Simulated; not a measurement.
# TiSi2 with a Si vacancy: spectral function in the small cell's zone, part 2 of 4

Wanted: the spectral function A(k,E) of TiSi2 with a Si vacancy along the parent's path.

DFT, PBE, plane-wave PAW, default files, scalar-relativistic.

So far. Step 2 (The host crystal): The DOS rests on a finite mesh, so a small value at the Fermi level is uncertain. At the Fermi level the DOS is 1.35 states/eV a cell, and on the broadened curves Ti 3d holds 73 % of the total there.

## (3) Relaxation

System of this step: Ti8Si15. The cell holds 23 atoms: 8 Ti and 15 Si. Its edges and angles: a = 6.986 Å, b = 7.060 Å, c = 7.956 Å, α = 63.7°, β = 96.4°, γ = 104.6°. It derives from TiSi2. How the cell was made: vacancy; removed: Si. Nearest the centre at fractional (0.499, 0.187, 0.875): Si10 at 2.51 Å, Si12 at 2.51 Å, Si9 at 2.51 Å, Si11 at 2.51 Å, Ti8 at 2.66 Å, Ti7 at 2.66 Å, Ti1 at 2.67 Å, Ti3 at 2.67 Å.

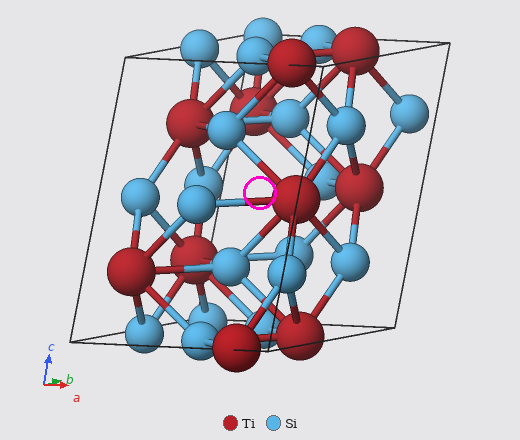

The cell of this step (titanium red, silicon blue). A ring marks the centre wherever it is empty. Some periodic images of atoms are drawn too.

Atoms near a foreign or missing neighbour move off the ideal sites, so they are relaxed first.

Input file input.yaml:

```yaml
crystal:
  lattice:
    - [-1.765105025, -6.759281535, 0.0]
    - [7.0604201, 0.0, 0.0]
    - [3.53021005, 0.0, 7.13034794]
  atoms:
    - { symbol: Ti, position: [0.20623616, 0.98905904, 0.125] }
    - { symbol: Ti, position: [0.20623616, 0.48905904, 0.125] }
    - { symbol: Ti, position: [0.20623616, 0.23905904, 0.625] }
    - { symbol: Ti, position: [0.20623616, 0.73905904, 0.625] }
    - { symbol: Ti, position: [0.79376384, 0.26094096, 0.375] }
    - { symbol: Ti, position: [0.79376384, 0.76094096, 0.375] }
    - { symbol: Ti, position: [0.79376384, 0.51094096, 0.875] }
    - { symbol: Ti, position: [0.79376384, 0.01094096, 0.875] }
    - { symbol: Si, position: [0.50062964, 0.31265741, 0.125] }
    - { symbol: Si, position: [0.50062964, 0.81265741, 0.125] }
    - { symbol: Si, position: [0.50062964, 0.56265741, 0.625] }
    - { symbol: Si, position: [0.50062964, 0.06265741, 0.625] }
    - { symbol: Si, position: [0.49937036, 0.93734259, 0.375] }
    - { symbol: Si, position: [0.49937036, 0.43734259, 0.375] }
    - { symbol: Si, position: [0.49937036, 0.68734259, 0.875] }
    - { symbol: Si, position: [0.8834971, 0.158374275, 0.125] }
    - { symbol: Si, position: [0.8834971, 0.658374275, 0.125] }
    - { symbol: Si, position: [0.8834971, 0.408374275, 0.625] }
    - { symbol: Si, position: [0.8834971, 0.908374275, 0.625] }
    - { symbol: Si, position: [0.1165029, 0.091625725, 0.375] }
    - { symbol: Si, position: [0.1165029, 0.591625725, 0.375] }
    - { symbol: Si, position: [0.1165029, 0.341625725, 0.875] }
    - { symbol: Si, position: [0.1165029, 0.841625725, 0.875] }
kpoints:
  mp_grid: { grid: [4, 6, 6] }
scf:
  occupations: { method: fermi_dirac, width: 0.05 }
  n_extra_bands: 24
hamiltonian:
  xc: pbe
  pseudopotentials: { kind: paw }
output:
  forces: true
relax:
  f_tol: 0.04
  max_steps: 40
```

Launch:

```console
dft run input.yaml --threads 2 --pin off --max-ram 6144MiB --backend cpu --events-out ev --progress --plain --runs-dir out
```

Numbers of over 12 decimals in the logs are rounded to 6 here.

The log of the run:

```text
[...]
Crystal: 23 atoms, lattice volume = 340.284 Å³
Basis set: ecut = 420 eV, 6681 PW (Γ), exchange–correlation on 96×96×108 points (8 copies of the dense FFT grid, shifted against one another)
Bands: 102, of which v1, the nominal top of the filled ones, is band 78 counted from 1 (77 counted from 0)
Symmetry: 2 space group operations
[...]
k-points: 47 of 144 (time reversal used)
[...]
SCF iter   1: F=—  HF=-29546.526223 eV  |F-HF|=—  |Δ(HF+E_count)|=         —  Δρ=4.20e-3  dr2=8.49e-2  ethr=1.77e-3  ⟨swp⟩=6.7  Hψ=21627  notcnv=0  defer=70
[...]
SCF iter   6: F=-29546.516299 eV  HF=-29546.516299 eV  |F-HF|=7.70e-7  |Δ(HF+E_count)|=   8.07e-7  Δρ=1.75e-5  dr2=2.62e-6  ethr=1.71e-8  ⟨swp⟩=2.7  Hψ=14328  notcnv=0
SCF 1 converged in 6 iterations: F = -29546.516299 eV  dr2 = 2.62e-6
[...]
relax step   1: F+E_penalty+E_count = -29546.51629853 eV  Δ(F+E_penalty+E_count) = +0.000e0 eV  max|allowed force component| = 5.515e-1 eV/Å  Δτ_max = 0.0000 Å  (6 SCF iters, dr2 threshold 4.00e-5 eV, accepted)
[...]
iter 1 solved again at ethr=2.82e-4 eV; its pass at ethr=3.10e-3 eV (dr2=4.40e-1 eV) is discarded
[...]
SCF iter   6: F=-29546.729902 eV  HF=-29546.729903 eV  |F-HF|=6.71e-7  |Δ(HF+E_count)|=   1.96e-6  Δρ=1.64e-5  dr2=1.79e-6  ethr=1.22e-8  ⟨swp⟩=4.0  Hψ=14167  notcnv=0
SCF 2 converged in 6 iterations: F = -29546.729902 eV  dr2 = 1.79e-6
relax step   2: F+E_penalty+E_count = -29546.72990188 eV  Δ(F+E_penalty+E_count) = -2.136e-1 eV  max|allowed force component| = 3.493e-1 eV/Å  Δτ_max = 0.0712 Å  (6 SCF iters, dr2 threshold 1.90e-5 eV, accepted)
SCF iter   1: F=—  HF=-29546.784278 eV  |F-HF|=—  |Δ(HF+E_count)|=         —  Δρ=3.04e-3  dr2=7.33e-2  ethr=1.50e-3  ⟨swp⟩=3.2  Hψ=8814  notcnv=0  defer=439
[...]
SCF iter   6: F=-29546.777422 eV  HF=-29546.777423 eV  |F-HF|=2.66e-7  |Δ(HF+E_count)|=   6.39e-7  Δρ=8.04e-6  dr2=5.28e-7  ethr=2.88e-9  ⟨swp⟩=2.2  Hψ=14701  notcnv=0
SCF 3 converged in 6 iterations: F = -29546.777422 eV  dr2 = 5.28e-7
relax step   3: F+E_penalty+E_count = -29546.77742236 eV  Δ(F+E_penalty+E_count) = -4.752e-2 eV  max|allowed force component| = 1.359e-1 eV/Å  Δτ_max = 0.0627 Å  (6 SCF iters, dr2 threshold 7.62e-6 eV, accepted)
[...]
relax step   4: F+E_penalty+E_count = -29546.78017928 eV  Δ(F+E_penalty+E_count) = -2.757e-3 eV  max|allowed force component| = 5.486e-2 eV/Å  Δτ_max = 0.0148 Å  (6 SCF iters, dr2 threshold 2.80e-6 eV, accepted)
SCF iter   1: F=—  HF=-29546.781088 eV  |F-HF|=—  |Δ(HF+E_count)|=         —  Δρ=3.22e-4  dr2=6.79e-4  ethr=7.59e-6  ⟨swp⟩=2.2  Hψ=8646  notcnv=0  defer=439
[...]
SCF iter   6: F=-29546.781092 eV  HF=-29546.781092 eV  |F-HF|=1.09e-9  |Δ(HF+E_count)|=   1.90e-9  Δρ=6.03e-7  dr2=2.52e-9  ethr=1.24e-11  ⟨swp⟩=1.5  Hψ=12909  notcnv=0
SCF 5 converged in 6 iterations: F = -29546.781092 eV  dr2 = 2.52e-9
relax step   5: F+E_penalty+E_count = -29546.78109213 eV  Δ(F+E_penalty+E_count) = -9.129e-4 eV  max|allowed force component| = 5.645e-3 eV/Å  Δτ_max = 0.0075 Å  (6 SCF iters, accepted)
SCF converged after 6 iterations
Free energy (F): -29546.781092 eV
[...]
Internal energy: -29546.720143 eV  (E = F + TS)
E sigma→0 (E₀):  -29546.750617 eV
Entropy (-TS):   -0.060949 eV (-2.650 meV/atom)
Fermi energy:    12.052485 eV
[...]
--- Forces (eV/Å), atoms counted from 1 ---
  atom   1  Ti    -0.00049715    -0.00172338     0.00135410
  atom   2  Ti    -0.00130332    -0.00435052     0.00246395
  atom   3  Ti    -0.00049715    -0.00172338    -0.00135410
  atom   4  Ti    -0.00130332    -0.00435052    -0.00246395
  atom   5  Ti    -0.00027727    -0.00137122     0.00034694
  atom   6  Ti    -0.00027727    -0.00137122    -0.00034694
  atom   7  Ti     0.00141403     0.00390613     0.00000000
  atom   8  Ti     0.00106005     0.00564556     0.00000000
  atom   9  Si    -0.00043584    -0.00104386     0.00071446
  atom  10  Si     0.00007504    -0.00092373     0.00032796
  atom  11  Si    -0.00043584    -0.00104386    -0.00071446
  atom  12  Si     0.00007504    -0.00092373    -0.00032796
  atom  13  Si     0.00000626     0.00380717     0.00047936
  atom  14  Si     0.00000626     0.00380717    -0.00047936
  atom  15  Si    -0.00075523    -0.00092575     0.00000000
  atom  16  Si     0.00194667     0.00173170     0.00217864
  atom  17  Si    -0.00136997    -0.00122452     0.00094131
  atom  18  Si     0.00194667     0.00173170    -0.00217864
  atom  19  Si    -0.00136997    -0.00122452    -0.00094131
  atom  20  Si     0.00094005     0.00157020    -0.00153830
  atom  21  Si     0.00094005     0.00157020     0.00153830
  atom  22  Si     0.00144193    -0.00053717     0.00000000
  atom  23  Si    -0.00132888    -0.00102731     0.00000000
  max |Σ_I F_I| component: 5.12e-6 eV/Å
--- Relaxed structure (5 steps of the walk, 5 accepted, 0 SCFs on fresh bases) ---
  F+E_penalty+E_count = -29546.78109213 eV   max|allowed force component| = 5.645e-3 eV/Å
  atoms:
    - { symbol: Ti, position: [0.199986, 0.983721, 0.132281] }
    - { symbol: Ti, position: [0.203166, 0.489230, 0.123612] }
    - { symbol: Ti, position: [0.199986, 0.241002, 0.617719] }
    - { symbol: Ti, position: [0.203166, 0.737842, 0.626388] }
    - { symbol: Ti, position: [0.794159, 0.261765, 0.373754] }
    - { symbol: Ti, position: [0.794159, 0.760519, 0.376246] }
    - { symbol: Ti, position: [0.801378, 0.520364, 0.875000] }
    - { symbol: Ti, position: [0.798016, 0.00469458, 0.875000] }
    - { symbol: Si, position: [0.501843, 0.304221, 0.115183] }
    - { symbol: Si, position: [0.501768, 0.831275, 0.115498] }
    - { symbol: Si, position: [0.501843, 0.544403, 0.634817] }
    - { symbol: Si, position: [0.501768, 0.071773, 0.634502] }
    - { symbol: Si, position: [0.498191, 0.931758, 0.385682] }
    - { symbol: Si, position: [0.498191, 0.442441, 0.364318] }
    - { symbol: Si, position: [0.499841, 0.687364, 0.875000] }
    - { symbol: Si, position: [0.873560, 0.157396, 0.119505] }
    - { symbol: Si, position: [0.884464, 0.659851, 0.124805] }
    - { symbol: Si, position: [0.873560, 0.401901, 0.630495] }
    - { symbol: Si, position: [0.884464, 0.909657, 0.625195] }
    - { symbol: Si, position: [0.115006, 0.092703, 0.372427] }
    - { symbol: Si, position: [0.115006, 0.590130, 0.377573] }
    - { symbol: Si, position: [0.128275, 0.337052, 0.875000] }
    - { symbol: Si, position: [0.128832, 0.851594, 0.875000] }
```

Elapsed: 4.5 min, on 2 threads of Arm Neoverse V2, shared host; peak memory 1.5 GiB.

Relaxation path:

| step | energy less that of the first step (eV) | largest force component (eV/Å) |
| --- | --- | --- |
| 1 | 0.0000 | 0.5515 |
| 2 | -0.2136 | 0.3493 |
| 3 | -0.2611 | 0.1359 |
| 4 | -0.2639 | 0.0549 |
| 5 | -0.2648 | 0.0056 |

Forces are held to the 2 operations that the run works with; a distortion that breaks them can't arise in this run.

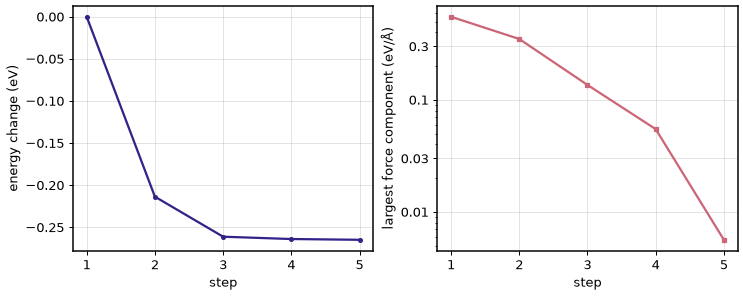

Energy and largest force along the relaxation.

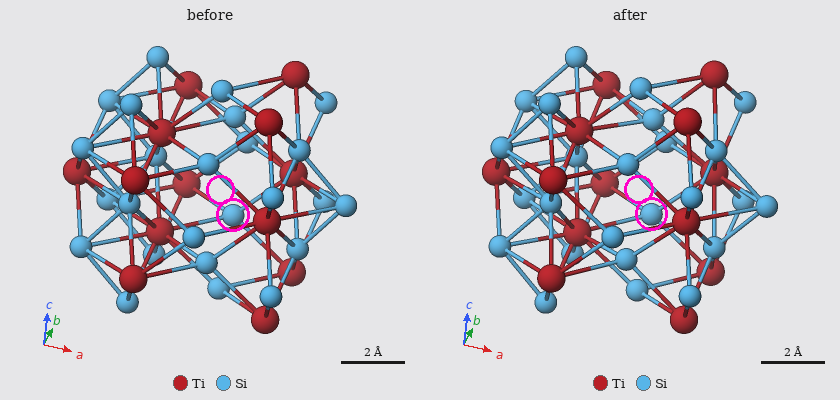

Before and after: the atoms that start within 5 Å of the centre. Si11, which moves most, is ringed if it is among them. A ring with no atom in it marks the empty centre.

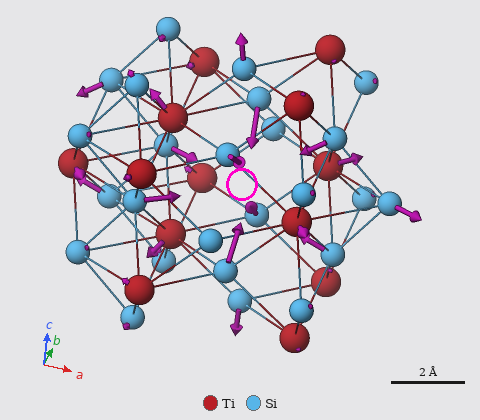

Displacements in the relaxation near the centre, exaggerated; the longest in the cell stands for 0.12 Å. A ring marks the centre wherever it is empty.

The atoms that moved most (Å):

| atom | dx | dy | dz | length |
| --- | --- | --- | --- | --- |
| Si11 | -0.096 | -0.008 | 0.070 | 0.119 |
| Si9 | -0.096 | -0.008 | -0.070 | 0.119 |
| Si12 | 0.096 | -0.008 | 0.068 | 0.118 |
| Si10 | 0.096 | -0.008 | -0.068 | 0.118 |
| Si23 | 0.049 | -0.083 | 0.000 | 0.096 |
| Si22 | -0.053 | -0.080 | 0.000 | 0.096 |
| Si16 | -0.009 | 0.067 | -0.039 | 0.078 |
| Si18 | -0.009 | 0.067 | 0.039 | 0.078 |

Final coordinates:

```cif
data_structure
_symmetry_space_group_name_H-M 'P 1'
_symmetry_Int_Tables_number 1
_cell_length_a 6.9859
_cell_length_b 7.0604
_cell_length_c 7.9564
_cell_angle_alpha 63.660
_cell_angle_beta 96.437
_cell_angle_gamma 104.635
_cell_volume 340.28
loop_
_atom_site_label
_atom_site_type_symbol
_atom_site_fract_x
_atom_site_fract_y
_atom_site_fract_z
_atom_site_occupancy
Ti1 Ti 0.19999 0.98372 0.13228 1
Ti2 Ti 0.20317 0.48923 0.12361 1
Ti3 Ti 0.19999 0.24100 0.61772 1
Ti4 Ti 0.20317 0.73784 0.62639 1
Ti5 Ti 0.79416 0.26176 0.37375 1
Ti6 Ti 0.79416 0.76052 0.37625 1
Ti7 Ti 0.80138 0.52036 0.87500 1
Ti8 Ti 0.79802 0.00469 0.87500 1
Si9 Si 0.50184 0.30422 0.11518 1
Si10 Si 0.50177 0.83128 0.11550 1
Si11 Si 0.50184 0.54440 0.63482 1
Si12 Si 0.50177 0.07177 0.63450 1
Si13 Si 0.49819 0.93176 0.38568 1
Si14 Si 0.49819 0.44244 0.36432 1
Si15 Si 0.49984 0.68736 0.87500 1
Si16 Si 0.87356 0.15740 0.11951 1
Si17 Si 0.88446 0.65985 0.12481 1
Si18 Si 0.87356 0.40190 0.63049 1
Si19 Si 0.88446 0.90966 0.62519 1
Si20 Si 0.11501 0.09270 0.37243 1
Si21 Si 0.11501 0.59013 0.37757 1
Si22 Si 0.12827 0.33705 0.87500 1
Si23 Si 0.12883 0.85159 0.87500 1
```

This step gave:

- free energy: -29546.7811 eV
- energy at zero smearing: -29546.7506 eV
- smearing term TS: 0.06095 eV
- Fermi energy: 12.05 eV
- symmetry operations: 2

The relaxation ends 12 meV an atom lower, with a largest force component of 0.0056 eV/Å.

(Part 2 of 4 ends here.)

[Logs are printed without paths, hosts, clocks, repeated set-up lines and the standing remarks that a program may print on its own settings, such as how far it seeks lower states.]

[Hosts, paths, dates, database ids (printed as entryN), source tags and the programs' standing remarks are cut or masked in the printed files.]

[Maps of the electrostatic potential energy from the program leave out the sawtooth potential of an applied field or a dipole correction, so their vacuum need not be flat; work functions include it.]
